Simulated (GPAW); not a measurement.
# XANES of Na₂S at the Na K edge

Na₂S in the cubic space group Fm3̄m, with a = 6.547 Å. The nearest neighbours of the Na atom in question are four S at 2.83 Å and six Na at 3.27 Å. The Na K edge was computed with PBE in GPAW, from dipole transitions into the empty bands. One of the 12 atoms of the repeated cell carries a full core hole. The lines are broadened by a Gaussian of 0.9 eV full width that widens to 3.5 eV at 25 eV.

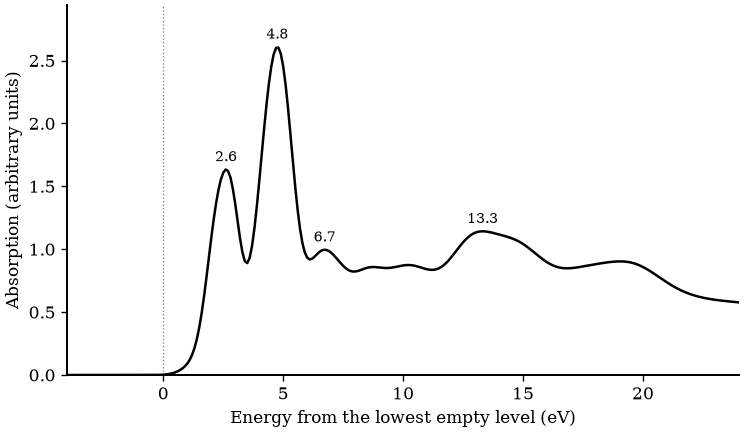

## Questions

1. Where does the second highest maximum lie, and how high is it beside the highest?
2. Which states does this edge probe?
3. At what energy does the curve first reach half of its greatest height?
4. At what energy does the absorption peak in the range shown?

## Answers

1. At 2.6 eV, with 63 % of the height.
2. A K edge shows transitions from the 1s level into empty p states on the absorbing atom.
3. At about 2.2 eV.
4. 4.8 eV above the lowest empty level.

The holes repeat every 6.5 Å, close enough that they may still act on each other. Part of the fall towards the end of the range may be lost weight, since the method's partial waves grow incomplete there.

Run times and hardware (GPAW, PBE, Na2S, cutoff 500 eV), all on 4 MPI ranks of Arm Neoverse V2, shared host:

| run | atoms | k-mesh | spectrum's k-mesh | empty bands | core hole | wall time |
| --- | --- | --- | --- | --- | --- | --- |
| SCF | 3 | 7×7×7 | – | – | – | 4.2 s |
| core-level spectrum | 12 | 3×3×3 | 4×4×4 | 169 | FCH | 2.6 min |
